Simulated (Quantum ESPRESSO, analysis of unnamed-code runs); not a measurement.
# P_F in BaF2 (Fm-3m): configuration coordinates (−1/−2) (Quantum ESPRESSO), part 2 of 2

How strongly does a change of charge (−1/−2) at P_F couple to the lattice of BaF2 (Fm-3m)? Model: a cell of 54 host atoms with 1 F taken out and 1 P put in.

Quantum ESPRESSO 7.5; Quantum ESPRESSO plane-wave DFT, PBE, GBRV 1.5 PBE potentials; two charge states of a defect supercell and the line between their minima.

So far: The structure; Relaxation at charge −1.

**3. Relaxation at charge −2**

Level of this step: Quantum ESPRESSO plane-wave DFT, PBE, GBRV 1.5 PBE potentials; relaxation of all atoms of a defect supercell at fixed charge in a uniform background (Quantum ESPRESSO).

The state with one electron more starts from the ideal cell with other random displacements.

pw.in reads:

```
&CONTROL
  calculation = 'relax'
  prefix = 'pwscf'
  outdir = './tmp'
  pseudo_dir = './pseudo'
  tprnfor = .true.
  disk_io = 'low'
  nstep = 90
  forc_conv_thr = 0.00047
  etot_conv_thr = 0.0001
/
&SYSTEM
  ibrav = 0
  nat = 54
  ntyp = 3
  ecutwfc = 45
  ecutrho = 360
  nbnd = 224
  occupations = 'smearing'
  smearing = 'fd'
  degauss = 0.00073499
  tot_charge = -2
  nosym = .true.
/
&ELECTRONS
  conv_thr = 5d-08
  electron_maxstep = 100
  mixing_beta = 0.5
/
&IONS
  ion_dynamics = 'bfgs'
/
ATOMIC_SPECIES
Ba   137.3270 ba_pbe_v1.uspp.F.UPF
F     18.9984 f_pbe_v1.4.uspp.F.UPF
P     30.9738 p_pbe_v1.5.uspp.F.UPF
CELL_PARAMETERS angstrom
   0.0000000000    6.2706177065    6.2706177065
   9.4059265597    0.0000000000    9.4059265597
   9.4059265597    9.4059265597    0.0000000000
ATOMIC_POSITIONS angstrom
Ba    -0.0087020790    0.0132427964    0.0175297395
F      1.5562462284    1.5834079792    1.5707242985
[... 3 atom lines left out ...]
F      7.8582979743    7.8552602694    4.7225328697
[... 6 atom lines left out ...]
Ba     6.2889618598    3.1066168950    3.1279625054
[... 26 atom lines left out ...]
Ba     6.2598824187    6.2664403732    6.2641843066
P      7.8277935396    7.8252452176    7.8275613814
[... 1 atom line left out ...]
Ba     9.4151417271    9.4205839703    6.2514918784
[... 5 atom lines left out ...]
Ba     9.4128193396    6.2636199733    9.4299596786
[... 4 atom lines left out ...]
F     17.2472395045   14.1248142428   14.1272295099
K_POINTS gamma
```

Run with:

```
> OMP_NUM_THREADS=1 mpirun -n 4 pw.x -in pw.in > pw.out
```

Output:

```text
[shortened: banners, details of potentials and solvers, and blank lines are left out]
[banner, memory and clock lines left out]
     gamma-point specific algorithms are used
     one sub-group per band group will be used
     bravais-lattice index     =            0
     lattice parameter (alat)  =      16.7581  a.u.
     unit-cell volume          =    7487.5561 (a.u.)^3
     number of atoms/cell      =           54
     number of atomic types    =            3
     number of electrons       =       432.00
     number of Kohn-Sham states=          224
     kinetic-energy cutoff     =      45.0000  Ry
     charge density cutoff     =     360.0000  Ry
     scf convergence threshold =      5.0E-08
     mixing beta               =       0.5000
     number of iterations used =            8  plain     mixing
     energy convergence thresh.=      1.0E-04
     force convergence thresh. =      4.7E-04
     Exchange-correlation=  SLA  PW   PBX  PBC
                           (   1   4   3   4   0   0   0)
     nstep                     =           90
     crystal axes: (cart. coord. in units of alat)
               a(1) = (   0.000000   0.707107   0.707107 )
               a(2) = (   1.060660   0.000000   1.060660 )
               a(3) = (   1.060660   1.060660   0.000000 )
     PseudoPot. # 1 for Ba read from file:
     ba_pbe_v1.uspp.F.UPF
     Pseudo is Ultrasoft + core correction, Zval = 10.0
[...]
PseudoPot. # 2 for F  read from file:
     f_pbe_v1.4.uspp.F.UPF
     Pseudo is Ultrasoft, Zval =  7.0
     PseudoPot. # 3 for P  read from file:
     p_pbe_v1.5.uspp.F.UPF
     Pseudo is Ultrasoft + core correction, Zval =  5.0
[...]
Total force =     0.001734     Total SCF correction =     0.000038
[...]
number of scf cycles    =  23
     number of bfgs steps    =  22
     energy             old  =   -2990.2717797449 Ry
     energy             new  =   -2990.2717868636 Ry
     CASE: energy            _new < energy            _old
     new trust radius        =       0.0025962267 bohr
[...]
ATOMIC_POSITIONS (angstrom)
Ba              -0.0177291716        0.0077049318        0.0027831075
[...]
Self-consistent Calculation
     iteration #  1     ecut=    45.00 Ry     beta= 0.50
     total energy              =   -2990.27179274 Ry
     estimated scf accuracy    <       0.00000393 Ry
     iteration #  2     ecut=    45.00 Ry     beta= 0.50
[...]
total energy              =   -2990.27179341 Ry
     estimated scf accuracy    <          1.2E-09 Ry
     iteration #  6     ecut=    45.00 Ry     beta= 0.50
[...]
k = 0.0000 0.0000 0.0000 ( 19068 PWs)   bands (ev):
   -20.2227 -20.1220 -20.1204 -20.0959 -20.0798 -20.0443 -20.0385 -20.0308
[...]
the Fermi energy is     8.7265 ev
!    total energy              =   -2990.27179341 Ry
     estimated scf accuracy    <          1.4E-10 Ry
[...]
convergence has been achieved in   6 iterations
     Forces acting on atoms (cartesian axes, Ry/au):
     atom    1 type  1   force =    -0.00024872   -0.00002064    0.00003696
[...]
Total force =     0.001564     Total SCF correction =     0.000033
[...]
bfgs converged in  24 scf cycles and  23 bfgs steps
[...]
End of BFGS Geometry Optimization
     Final energy             =   -2990.2717934125 Ry
[...]
ATOMIC_POSITIONS (angstrom)
Ba              -0.0177291716        0.0077049318        0.0027831075
```

Step by step (22 of 24):

```
step  energy less that of the first step (eV)
   0                                   0.0000
   1                                  -0.4699
   2                                  -0.8449
   3                                  -1.2214
   4                                  -1.4924
   5                                  -1.5669
   7                                  -1.7184
   8                                  -1.7369
   9                                  -1.7475
  10                                  -1.7558
  11                                  -1.7629
  12                                  -1.7670
  13                                  -1.7694
  14                                  -1.7713
  15                                  -1.7729
  16                                  -1.7739
  18                                  -1.7749
  19                                  -1.7753
  20                                  -1.7755
  21                                  -1.7756
  22                                  -1.7757
  23                                  -1.7758
```

The atoms that moved most (Å):

```
atom      dx      dy      dz  length
  F6  -0.020   0.001  -0.308   0.309
 F33   0.017   0.290  -0.001   0.291
 F12  -0.002  -0.283   0.015   0.283
 F30  -0.274  -0.003  -0.030   0.275
 F39   0.021  -0.035   0.271   0.274
  F3  -0.262   0.032   0.024   0.265
 F15   0.256   0.009   0.002   0.256
 F21   0.084  -0.129   0.110   0.189
```

Levels next to the filling edge at the end (bands from 1, the run's own zero):

```
spin  band  energy (eV)  filled by count
both   212        3.023              yes
both   213        3.025              yes
both   214        7.646              yes
both   215        7.660              yes
both   216        7.706              yes
both   217        9.603               no
both   218       10.297               no
both   219       10.363               no
both   220       10.415               no
both   221       10.438               no
```

From the first step to the last the energy fell by 1.776 eV, and the largest move was 0.31 Å (F6).

**4. Single points along the line**

The straight line between the two minima reduces the change of structure to one coordinate; points past both ends test how harmonic the wells are.

R(λ) = R₀ + λ (R₁ − R₀), centre of mass held: λ = 0 is the minimum of charge −2, λ = 1 that of charge −1. One of the runs, charge −1 at λ = 0:

pw.in reads:

```
&CONTROL
  calculation = 'scf'
  prefix = 'pwscf'
  outdir = './tmp'
  pseudo_dir = './pseudo'
  tprnfor = .true.
  disk_io = 'low'
/
&SYSTEM
  ibrav = 0
  nat = 54
  ntyp = 3
  ecutwfc = 45
  ecutrho = 360
  nbnd = 224
  occupations = 'smearing'
  smearing = 'fd'
  degauss = 0.00073499
  nspin = 2
  starting_magnetization(1) = 0.05
  starting_magnetization(2) = 0.0714
  starting_magnetization(3) = 0.1
  tot_magnetization = 1
  tot_charge = -1
  nosym = .true.
/
&ELECTRONS
  conv_thr = 5d-08
  electron_maxstep = 100
  mixing_beta = 0.3
  startingpot = 'file'
  startingwfc = 'file'
/
ATOMIC_SPECIES
Ba   137.3270 ba_pbe_v1.uspp.F.UPF
F     18.9984 f_pbe_v1.4.uspp.F.UPF
P     30.9738 p_pbe_v1.5.uspp.F.UPF
CELL_PARAMETERS angstrom
   0.0000000000    6.2706177065    6.2706177065
   9.4059265597    0.0000000000    9.4059265597
   9.4059265597    9.4059265597    0.0000000000
ATOMIC_POSITIONS angstrom
Ba    -0.0177291716    0.0077049318    0.0027831075
F      1.4938819854    1.5500848684    1.5459741942
[... 10 atom lines left out ...]
Ba     6.2119085032    3.1971358759    3.1950815615
[... 16 atom lines left out ...]
F      4.4323898773    7.8257477794    7.8234358888
[... 9 atom lines left out ...]
Ba     6.2180342185    6.2120914004    6.2103947227
P      7.8485456868    7.8419778968    7.8378026965
[... 1 atom line left out ...]
Ba     9.4661498295    9.4662201830    6.2073467750
[... 5 atom lines left out ...]
Ba     9.4672629034    6.2148621986    9.4638718319
[... 4 atom lines left out ...]
F     17.2432859532   14.0946402253   14.0890885992
K_POINTS gamma
```

Output:

```text
[shortened: banners, details of potentials and solvers, and blank lines are left out]
[banner, memory and clock lines left out]
     gamma-point specific algorithms are used
     one sub-group per band group will be used
     bravais-lattice index     =            0
     lattice parameter (alat)  =      16.7581  a.u.
     unit-cell volume          =    7487.5561 (a.u.)^3
     number of atoms/cell      =           54
     number of atomic types    =            3
     number of electrons       =       431.00 (up: 216.00, down: 215.00)
     number of Kohn-Sham states=          224
     kinetic-energy cutoff     =      45.0000  Ry
     charge density cutoff     =     360.0000  Ry
     scf convergence threshold =      5.0E-08
     mixing beta               =       0.3000
     number of iterations used =            8  plain     mixing
     Exchange-correlation=  SLA  PW   PBX  PBC
                           (   1   4   3   4   0   0   0)
     crystal axes: (cart. coord. in units of alat)
[...]
total energy              =   -2990.17350696 Ry
     estimated scf accuracy    <      19.70219184 Ry
     total magnetization       =     1.00 Bohr mag/cell
[...]
iteration # 13     ecut=    45.00 Ry     beta= 0.30
[...]
k = 0.0000 0.0000 0.0000 ( 19068 PWs)   bands (ev):
   -20.3903 -20.3296 -20.0715 -20.0356 -19.9720 -19.9388 -19.9304 -19.9067
[...]
k = 0.0000 0.0000 0.0000 ( 19068 PWs)   bands (ev):
   -20.3580 -20.2993 -20.0688 -20.0326 -19.9701 -19.9386 -19.9297 -19.9067
[...]
the spin up/dw Fermi energies are     6.8300    6.5708 ev
!    total energy              =   -2990.80047041 Ry
     estimated scf accuracy    <       0.00000002 Ry
[...]
total magnetization       =     1.00 Bohr mag/cell
     absolute magnetization    =     1.11 Bohr mag/cell
     convergence has been achieved in  13 iterations
     Forces acting on atoms (cartesian axes, Ry/au):
     atom    1 type  1   force =    -0.00119411   -0.00000525    0.00005732
[...]
Total force =     0.125300     Total SCF correction =     0.000116
```

Energies over each state's relaxed minimum (eV):

```
   λ  Q (amu½ Å)  charge −1  charge −2
-0.4      -0.889     0.8084     0.0687
   0       0.000     0.4109     0.0000
 0.5       1.112     0.1019     0.1011
   1       2.223     0.0000     0.4065
 1.4       3.113     0.0667     0.7955
```

**5. Configuration-coordinate diagram**

Each curve is fitted by a parabola E = ½ Ω² Q² through its minimum; S = relaxation energy / ħΩ.

ΔQ = 2.223 amu½ Å, ΔR = 0.332 Å, modal mass 44.8 amu.

```
    state  ħΩ (meV)  relaxation energy (eV)      S  largest miss (meV)
charge −1      26.4                   0.411  15.56                 1.2
charge −2      26.2                   0.406  15.51                 3.7
```

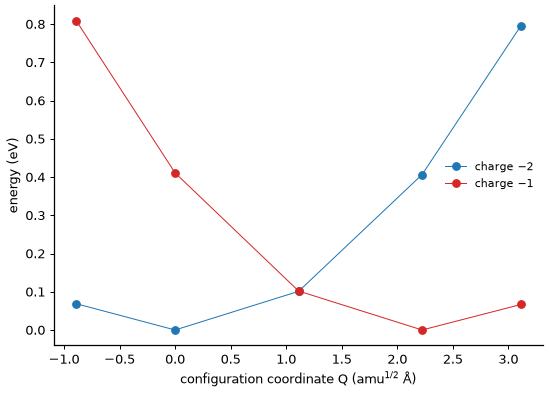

The computed points of both states, each from its own minimum.

**6. Outcome**

* ΔQ: 2.22 amu½ Å
* relaxation energy of charge minus 1: 0.41 eV
* relaxation energy of charge minus 2: 0.41 eV
* Huang–Rhys factor of charge minus 2: 15.5

In words: The change of charge moves the atoms by ΔQ = 2.22 amu½ Å, and the cell's lattice takes up 0.41 eV (charge −1) and 0.41 eV (charge −2). From the minimum of charge −2 to that of charge −1 the largest moves are 0.11 to 0.12 Å, by 4 F atoms, 3.4 Å from the defect's centre. These are differences at fixed charge from uncorrected cell energies; ions beyond the cell can't answer, so in an ionic host they are too small. No level is placed here, since that needs the host's edges and a correction. Limits: one start from small random displacements, which can miss a deeper distorted minimum; one cell of 54 atoms at the zone centre, images 8.9 Å apart; that one point can miss the host's band edges, so a level near an edge may be bound by the sampling alone; PBE makes the gap too small and tends to spread out bound carriers; no spin–orbit coupling, which matters for the heavy atoms here.

[Logs are printed without paths, hosts, clocks, repeated set-up lines and the standing remarks that a program may print on its own settings, such as how far it seeks lower states.]

[Hosts, paths, dates, database ids (printed as entryN), source tags and the programs' standing remarks are cut or masked in the printed files.]
